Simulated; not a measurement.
## Si3N4 (Fd-3m): band gap by G0W0 on HSE06

How far does one-shot GW move the HSE06 gap of Si3N4 (Fd-3m)?

Calculated with an electronic-structure code; HSE06, then G0W0 on it, plane waves, PAW.

**What was measured.**

- Gap 4.3 ± 0.25 eV: gap from soft X-ray absorption and emission edges; soft X-ray absorption and emission spectroscopy; powder (earlier literature measurement) (quoted in “Photoluminescence and electronic transitions in cubic silicon nitride”, 2016, pmc:4698759).

Report form: the programs' logs are mostly left out.

In doubt: masses and optical values from hybrid runs of this build are listed as unsure (step 3), which bears on the screening that GW takes from such a start.

**1. Set-up**

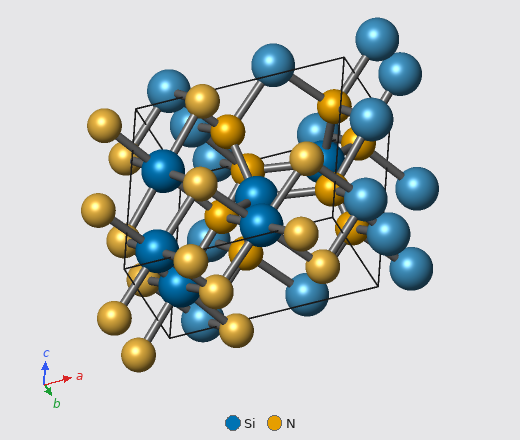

The starting structure, seen from a free direction (silicon blue, nitrogen orange). Some periodic images of atoms are drawn too.

The cell and positions are those that the Materials Project relaxed with its own functionals (PBE, PBE+U or r2SCAN), kept fixed. This is not the form that Si3N4 usually takes at ambient conditions. The default PAW set here is soft_2. Its files were made with PBE.

**2. HSE06 levels on the mesh and at the corners of the zone**

The screened hybrid is the usual rung above semilocal functionals: a quarter of exact exchange, cut off beyond a few ångström.

This step: DFT, HSE06, plane waves, PAW.

Contents of input.yaml:

```yaml
crystal:
  lattice:
    - [0.0, 3.893718, 3.893718]
    - [3.893718, 0.0, 3.893718]
    - [3.893718, 3.893718, 0.0]
  atoms:
    - { symbol: Si, position: [0.125, 0.125, 0.625] }
    - { symbol: Si, position: [0.125, 0.625, 0.125] }
    - { symbol: Si, position: [0.625, 0.125, 0.125] }
    - { symbol: Si, position: [0.125, 0.125, 0.125] }
    - { symbol: Si, position: [0.75, 0.75, 0.75] }
    - { symbol: Si, position: [0.5, 0.5, 0.5] }
    - { symbol: "N", position: [0.367563, 0.367563, 0.367563] }
    - { symbol: "N", position: [0.352689, 0.882437, 0.882437] }
    - { symbol: "N", position: [0.882437, 0.882437, 0.352689] }
    - { symbol: "N", position: [0.882437, 0.352689, 0.882437] }
    - { symbol: "N", position: [0.367563, 0.367563, 0.897311] }
    - { symbol: "N", position: [0.367563, 0.897311, 0.367563] }
    - { symbol: "N", position: [0.882437, 0.882437, 0.882437] }
    - { symbol: "N", position: [0.897311, 0.367563, 0.367563] }
kpoints:
  mp_grid: { grid: [4, 4, 4] }
  band_path:
    path:
      - [0.0, 0.0, 0.0]
      - [0.5, 0.0, 0.5]
      - [0.625, 0.25, 0.625]
      - [0.375, 0.375, 0.75]
      - [0.5, 0.5, 0.5]
      - [0.5, 0.25, 0.75]
      - [0.0, 0.1666666667, -0.1666666667]
    npoints: 1
hamiltonian:
  xc: hse06
scf:
  occupations: { method: fixed }
  n_extra_bands: 8
output:
  eigenvalues: true
```

Launch:

```bash
$ dft run input.yaml --threads 24 --pin off --max-ram 82944MiB --backend cuda --events-out ev --progress --plain --runs-dir out --devices 1 --max-vram 78GiB
```

Run time: 5.5 s. Hardware: 1 × NVIDIA GB200 (shared by 2 runs) with 24 threads of Arm Neoverse V2, shared host; peak memory 1.4 GiB; 56 s of CPU time.

This step gave:

```yaml
gap: 4.651 eV
valence_top_at: k = (0.000, 0.167, -0.167)
conduction_bottom_at: Γ
least_direct_gap: 4.696 eV
exact_exchange_fraction: 0.25
```

The gap is indirect, with the least direct gap 0.05 eV higher.

**3. The quasiparticle correction**

Now the one-shot GW correction: screening in the RPA, then the self-energy of the levels asked for.

This step: G0W0 on HSE06, plane waves, PAW.

input.yaml, as its differences from that of step 2:

```diff
@@ -22,12 +22,2 @@
   mp_grid: { grid: [4, 4, 4] }
-  band_path:
-    path:
-      - [0.0, 0.0, 0.0]
-      - [0.5, 0.0, 0.5]
-      - [0.625, 0.25, 0.625]
-      - [0.375, 0.375, 0.75]
-      - [0.5, 0.5, 0.5]
-      - [0.5, 0.25, 0.75]
-      - [0.0, 0.1666666667, -0.1666666667]
-    npoints: 1
 hamiltonian:
@@ -36,4 +26,7 @@
   occupations: { method: fixed }
-  n_extra_bands: 8
-output:
-  eigenvalues: true
+gw:
+  n_empty_bands: 252
+  ecut_chi: 96
+  qp_bands: [v4, c4]
+  qp_kpoints: band_edges
+  screening: { model: contour_deformation }
```

Run time: 11 s. Hardware: 1 × NVIDIA GB200 (shared by 2 runs) with 24 threads; peak memory 1.8 GiB; 48 s of CPU time.

Numbers from this step:

| Item | Value |
| --- | --- |
| bands summed | 284 |
| RPA ε∞ on this mesh (eigenvalues) | 4.328, 4.328, 4.328 |
| plane waves in the screening matrix | 259 |
| q-points in the mesh | 64 |
| G0W0 gap on the mesh | 5.056 eV |
| k of the valence top | 0, 0.25, -0.25 |
| k of the conduction bottom | 0, 0, 0 |
| starting gap on the mesh | 4.681 eV |
| Z at the valence top | 0.8260 |
| Z at the conduction bottom | 0.8561 |
| least direct G0W0 gap on the computed points | 5.074 eV |

The gap on the mesh goes from 4.68 eV to 5.06 eV, a correction of +0.37 eV. Between the two edge states, bare exchange in place of the xc potential would open the gap by 7.46 eV, and correlation takes back 7.08 eV. The start differs from the 4.65 eV found before because this mesh misses an edge.

Limits: finite bands, cutoff and mesh. v1 is the top filled band, c1 the lowest empty one. Levels before and after the correction, in eV, zero at the valence-band top of each column:

```csv
,conduction bottom,valence top
HSE06,4.68,0.00
G0W0,5.06,0.00
```

```csv
,level,occupation,energy (eV)
HSE06,Γ v3-v1,2,-0.015
HSE06,Γ c1-c3,0,4.681
HSE06,(0 0.25 -0.25) v3,2,-1.021
HSE06,(0 0.25 -0.25) v2,2,-0.911
HSE06,(0 0.25 -0.25) v1,2,0.000
HSE06,(0 0.25 -0.25) c1,0,6.484
HSE06,(0 0.25 -0.25) c2,0,7.040
HSE06,(0 0.25 -0.25) c3,0,7.314
G0W0,Γ v3-v1,2,-0.018
G0W0,Γ c1-c3,0,5.056
G0W0,(0 0.25 -0.25) v3,2,-1.104
G0W0,(0 0.25 -0.25) v2,2,-0.995
G0W0,(0 0.25 -0.25) v1,2,0.000
G0W0,(0 0.25 -0.25) c1,0,6.893
G0W0,(0 0.25 -0.25) c2,0,7.494
G0W0,(0 0.25 -0.25) c3,0,7.742
```

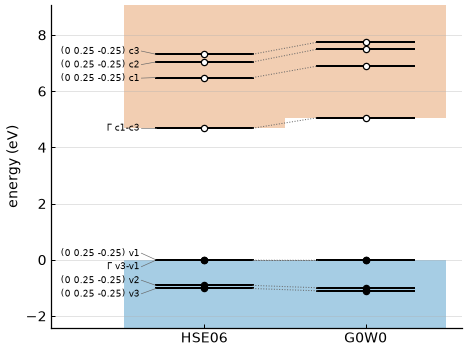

Levels before and after the correction. Shaded: valence and conduction bands. Filled marks are occupied levels, open marks empty ones.

The parts of the quasiparticle energy at the two band edges (eV; QP = start + Σx + Σc − Vxc):

```csv
run,edge,start,Σx,Σc,Vxc,Z,QP
G0W0,valence top,10.06,-22.36,3.13,-19.37,0.83,10.20
G0W0,conduction bottom,14.74,-8.28,-3.96,-12.75,0.86,15.26
```

For a hybrid start, Vxc holds its share of exact exchange.

The mesh misses an edge: the HSE06 gap is 4.68 eV on it and 4.65 eV over the chosen points and its own mesh together. Taking the shift of +0.37 eV as rigid gives 5.03 eV for the zone.

**4. Outcome**

```json
{
 "HSE06 gap": "4.65 eV, indirect (only 45 meV under the direct gap)",
 "G0W0 gap on the mesh": "5.06 eV, from k = (0.000, 0.250, -0.250) to k = Γ",
 "G0W0 gap over the zone (rigid shift)": "5.03 eV",
 "GW settings": "4×4×4 mesh, 252 empty bands, screening to 96 eV",
 "known limits": "not at the basis limit"
}
```

**Reading.** The correction moves the gap on the mesh from 4.68 eV to 5.06 eV (+0.37 eV): the valence edge shifts by +0.14 eV and the conduction edge by +0.52 eV on the run's own scale. Z is 0.83 and 0.86 at the edges, as usual for well-defined quasiparticles. The GW step took 11 s, about 2.0 times the 5.5 s of the HSE06 step. Bands and cutoff are finite, so the gap is not at the basis limit. The miss can reach some tenths of an eV and take either sign; the mesh is an error of its own. Against experiment, by G0W0@HSE06: the gap of 5.03 eV lies +0.73 eV from the measured 4.3 ± 0.25 eV (electronic, quoted 2016). The calculation has static nuclei and no excitons; a measured gap holds zero-point and thermal motion, which mostly lowers it. A miss this large is more than these effects usually give: tightly bound excitons can cover part of it, absorption edges can read low, one-shot GW can overshoot, and the runs shown don't tell these apart.

[Paths, hosts, dates, memory and timing lines, banners, echoed tables and standing remarks are left out of the program output.]

[Logs are printed without paths, hosts, clocks, repeated set-up lines and the standing remarks that a program may print on its own settings, such as how far it seeks lower states.]

[Runs of the session that timed out or met a known fault of the program may be left out.]

[Cells called generated may have been cut or substituted from an entry of the Crystallography Open Database or the Materials Project.]

[Hosts, paths, dates, database ids (printed as entryN), source tags and the programs' standing remarks are cut or masked in the printed files.]
